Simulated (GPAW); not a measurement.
# Mg2Ge: plasmons and their dispersion

Wanted: the plasmon energy of Mg2Ge and how it moves with q. The cell comes from an older database entry, whose edges can differ from later determinations, mostly by under a per cent.

Calculated with GPAW 26.7.0; DFT, PBE, plane-wave PAW (GPAW data sets), scalar-relativistic, RPA, finite momentum transfer.

The database entry behind the starting cell differs from later determinations by our own check (0.1 to 0.3 % short, probably kX units), so it need not match the best structure at ambient conditions.

### 1. The structure

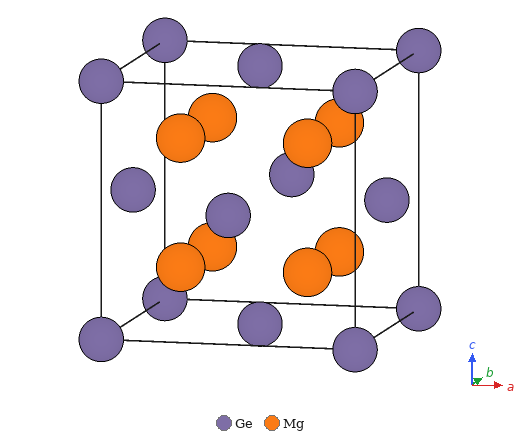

The starting structure, seen slightly off an axis (germanium purple, magnesium orange). This picture shows the conventional cell, with its axes. Some periodic images of atoms are drawn too.

Structure file:

```cif
data_structure
_symmetry_space_group_name_H-M 'P 1'
_symmetry_Int_Tables_number 1
_cell_length_a 4.5099
_cell_length_b 4.5099
_cell_length_c 4.5099
_cell_angle_alpha 60.000
_cell_angle_beta 60.000
_cell_angle_gamma 60.000
_cell_volume 64.86
loop_
_atom_site_label
_atom_site_type_symbol
_atom_site_fract_x
_atom_site_fract_y
_atom_site_fract_z
_atom_site_occupancy
Ge1 Ge 0.00000 0.00000 0.00000 1
Mg2 Mg 0.75000 0.75000 0.75000 1
Mg3 Mg 0.25000 0.25000 0.25000 1
```

### 2. Bands for the response

The response needs many more empty bands than the density does.

This step: DFT, PBE, plane-wave PAW (GPAW data sets), scalar-relativistic, bands at fixed density (GPAW 26.7.0).

Input file nscf.py:

```python
from ase.dft.bandgap import bandgap
from gpaw import GPAW, FermiDirac

calc = GPAW('gs.gpw').fixed_density(kpts={'size': (12, 12, 12), 'gamma': True}, nbands=66, convergence={'bands': 60},
                                    occupations=FermiDirac(0.05), txt='nscf.txt')
print('gap (eV)', bandgap(calc, output=None)[0])
print('direct gap (eV)', bandgap(calc, direct=True, output=None)[0])
print('top band over the Fermi level (eV)', min(calc.get_eigenvalues(kpt=k)[59] for k in range(len(calc.get_ibz_k_points()))) - calc.get_fermi_level())
calc.write('full.gpw', mode='all')
```

Launch:

```
> OMP_NUM_THREADS=1 python nscf.py
```

Numbers of over 12 decimals in the logs are rounded to 6 here.

The program printed:

```text
Diagonalizing LCAO Hamiltonian
Converting LCAO to pw mode
convergence criteria:
- Maximum integral of absolute [eigenst]ate change: 4e-08 eV^2 / valence electron
maximum number of iterations: 150

SCF iterations
|iter     |      energy | eigst |  dens |
|iter:   1||             | +3.83 |       |
|iter:   2||             | +2.60 |       |
|iter:   3||             | +1.48 |       |
[...]
|iter:  17||             | -7.22 |       |
|iter:  18||             | -7.35 |       |
|iter:  19||             | -7.50c|       |
SCF steps: 19
  __  _  _
 | _ |_)|_||  |
 |__||  | ||/\| - 26.7.0

Versions:
  Python: 3.12.14
  ASE:    3.29.0
  Numpy:  2.5.5
  Scipy:  1.18.1
  Libxc:  7.0.0

Input parameters:
  mode=PW(ecut=500.0),
  convergence={'bands': 60},
  gpts=array([24, 24, 24]),
  kpts=MonkhorstPack(size=(12, 12, 12), gamma=True),
  maxiter=150,
  nbands=66,
  occupations=Occupations(name='fermi-dirac', width=0.05, fixmagmom=False),
  parallel={},
  xc=XC(name='PBE')

--- standard output ---
gap (eV) 0.125709
direct gap (eV) 1.079950
top band over the Fermi level (eV) 35.118177
```

Wall time 3 min (1 thread of Intel Xeon Platinum 8488C (Sapphire Rapids), shared host); peak memory 0.31 GiB.

### 3. Loss at finite momentum

The inverse dielectric function at finite momentum is what electrons and inelastic X-rays measure.

This step: DFT, PBE, plane-wave PAW (GPAW data sets), scalar-relativistic, RPA, finite momentum transfer (GPAW 26.7.0).

Input file eels.py:

```python
import numpy as np
from gpaw.response.df import DielectricFunction

df = DielectricFunction('full.gpw', frequencies={'type': 'nonlinear', 'domega0': 0.03, 'omega2': 8},
                        ecut=50,
                        eta=0.15,
                        nbands=60,
                        txt='df.txt')
for i, q_c in enumerate([[0.0833333333, 0.0000000000, 0.0000000000], [0.1666666667, 0.0000000000, 0.0000000000], [0.2500000000, 0.0000000000, 0.0000000000], [0.3333333333, 0.0000000000, 0.0000000000], [0.4166666667, 0.0000000000, 0.0000000000]]):
    df.get_eels_spectrum(xc='RPA', q_c=np.array(q_c), filename=f'eels_{i}.csv')
```

Launch:

```
> OMP_NUM_THREADS=1 python eels.py
```

The program printed:

```text
Using integrator: PointIntegrator
NonLinearFrequencyDescriptor(from 0.000 to 119.164 eV, 555 points)
Nonperiodic BCs:  [False False False]
Using integrator: PointIntegrator
NonLinearFrequencyDescriptor(from 0.000 to 119.164 eV, 555 points)
Nonperiodic BCs:  [False False False]
Using integrator: PointIntegrator

Calculating chi0 body with:
    Ground state adapter containing:
    Number of spins: 1
    Number of kpoints: 1728
    Number of irreducible kpoints: 72
    Number of completely occupied states: 9
    Number of partially occupied states: 14

    Linear response parametrization:
    q_c: [0.0833333333, 0.0, 0.0]
    Number of frequency points: 555
    Planewave cutoff: 50.0
    Number of bands: 60
    Number of planewaves: 59
    Broadening (eta): 0.15

Integrating chi0 body.

Symmetries of q_c:
    Direct symmetries (Uq -> q): 6
    Indirect symmetries (TUq -> q): 0
In total 6 allowed symmetries.

364 groups of equivalent kpoints. 78.935185% reduction.

Integral kind: spectral function
```

Wall time 5.1 min (1 thread); peak memory 0.31 GiB.

This step gave:

| Property | Result |
| --- | --- |
| centre of weight of the strongest loss peak in the window | 12.80 eV |

The loss function −Im 1/ε(q,E) has structure finer than the step of the table below, so its rows give means over 5 eV, whole bins alone (the curve runs from 0 to 35.0 eV). Peaks (eV: height): q = 0.14 Å⁻¹ 12.8: 5.98; q = 0.28 Å⁻¹ 12.9: 4.96; q = 0.43 Å⁻¹ 13.4: 3.77; q = 0.57 Å⁻¹ 14.0: 3.03; q = 0.71 Å⁻¹ 15.1: 2.81.

The momentum lies along (-0.58, 0.58, 0.58); shown as far as the bands summed reach, 35 eV; sum at mesh points, not converged in k. Table of loss function −Im 1/ε(q,E) by energy loss; means over each step:

| energy loss (eV) | q = 0.14 Å⁻¹ | q = 0.28 Å⁻¹ | q = 0.43 Å⁻¹ | q = 0.57 Å⁻¹ | q = 0.71 Å⁻¹ |
| --- | --- | --- | --- | --- | --- |
| 5 | 0.0931 | 0.0880 | 0.0789 | 0.0701 | 0.0707 |
| 10 | 1.06 | 0.942 | 0.781 | 0.639 | 0.529 |
| 15 | 2.04 | 2.08 | 2.13 | 2.11 | 1.97 |
| 20 | 0.347 | 0.368 | 0.398 | 0.447 | 0.546 |
| 25 | 0.101 | 0.0955 | 0.0912 | 0.0916 | 0.0976 |
| 30 | 0.0258 | 0.0296 | 0.0346 | 0.0384 | 0.0414 |

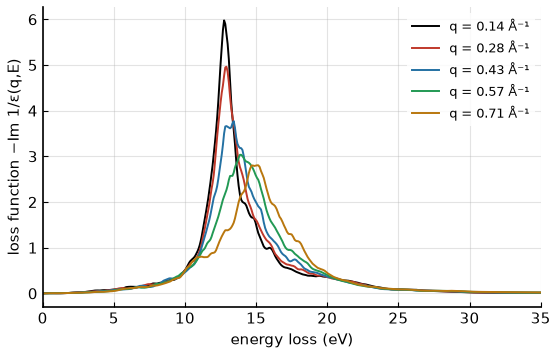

Loss function −Im 1/ε(q,E), plotted against energy loss.

### 4. Results

```yaml
centre_of_weight_of_the_strongest_loss_peak_in_the_window: 12.8 eV
```

At q = 0.14 Å⁻¹ the loss function has distinct maxima near 12.8 eV. Loss at finite momentum: the centre of weight of the main loss peak, taken over the points above half height, moves from 12.8 eV at q = 0.14 Å⁻¹ to 15.0 eV at 0.71 Å⁻¹. Heights and fine structure depend on the k-mesh and the broadening typed. The window ends at 35 eV, and stronger loss can lie above it. 

[Machine, clock and banner lines and Python warnings are left out of the logs.]

[Logs are printed without paths, hosts, clocks, repeated set-up lines and the standing remarks that a program may print on its own settings, such as how far it seeks lower states.]

[Hosts, paths, dates, database ids (printed as entryN), source tags and the programs' standing remarks are cut or masked in the printed files.]
